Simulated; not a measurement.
# Direct or indirect: CaH2SO sheet (P3m1)

```
CELL_PARAMETERS angstrom
3.96992 0.00000 0.00000
-1.98496 3.43805 0.00000
0.00000 0.00000 33.01597
ATOMIC_POSITIONS crystal
Ca 0.66667 0.33333 0.29764
S 0.00000 0.00000 0.34379
O 0.33333 0.66667 0.26686
H 0.00000 0.00000 0.38447
H 0.33333 0.66667 0.23746
```

Method: PBE, independent particles, without spin-orbit coupling, line width 0.1 eV (Gaussian). The band structure gives a fundamental gap of 1.92 eV. The spectrum of vertical transitions near the edge:

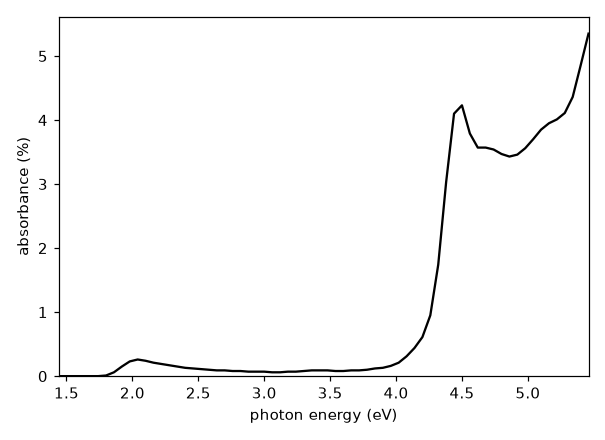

Problem. Is the gap direct or indirect, and about where do vertical transitions set in?

Solution. Direct: the band path has its least direct gap at the fundamental one, 1.92 eV, and the curves rise from there. Lines are broadened by 0.1 eV, which spreads the edge. Along the first axis the transitions at the gap are weak, so the curve there climbs slowly.

Note: cells built here by substitution need not match a known phase.

Wall times of the underlying runs (PBE, CaH2SO, 5 atoms, k-mesh 8×8×1, cutoff 420 eV), all on 4 threads of AMD EPYC 9R45 (Zen 5), shared host:

| run | dense mesh | wall time |
| --- | --- | --- |
| cell relaxation | – | 7.3 s |
| SCF and bands | – | 4 s |
| SCF and optical response | 12×12×1 | 19 s |

[Logs are printed without paths, hosts, clocks, repeated set-up lines and the standing remarks that a program may print on its own settings, such as how far it seeks lower states.]
